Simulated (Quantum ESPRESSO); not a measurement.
# Neighbours in PtS₂, shell by shell

PtS₂ (space group P3̄m1, No. 164), with a = 3.570 Å and c = 4.768 Å. This is the relaxed structure, by PBEsol in Quantum ESPRESSO.

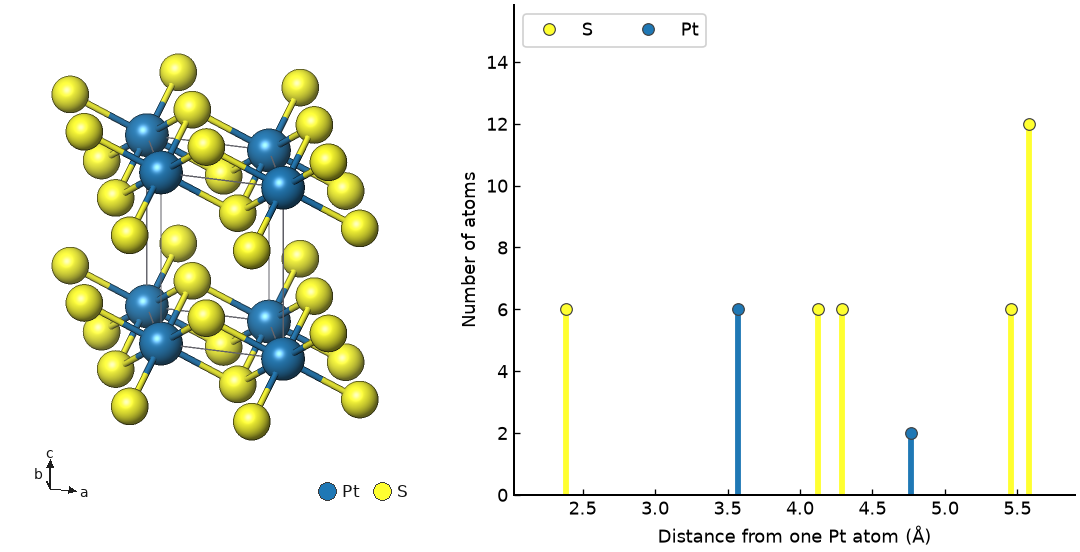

Counting outward from one Pt, the atoms come in shells: 6 S at 2.38 Å, 6 Pt at 3.57 Å, 6 S at 4.12 Å and 6 S at 4.29 Å. These are the distances at which a pair distribution function of the crystal peaks. The nearest other Pt atoms lie 3.57 Å away, 1.50 times as far as the first shell.

| distance (Å) | element | atoms |
| --- | --- | --- |
| 2.383 | S | 6 |
| 3.570 | Pt | 6 |
| 4.123 | S | 6 |
| 4.292 | S | 6 |
| 4.768 | Pt | 2 |
| 5.453 | S | 6 |
| 5.583 | S | 12 |

Cost of the run (Quantum ESPRESSO's pw.x, cell relaxation, PBEsol, PtS2, 3 atoms, k-mesh 9×9×6, cutoff 1142.9 eV): 6.3 min of wall time on 4 MPI ranks of Arm Neoverse V1, shared host.

[This study's Quantum ESPRESSO runs used version 7.5.]
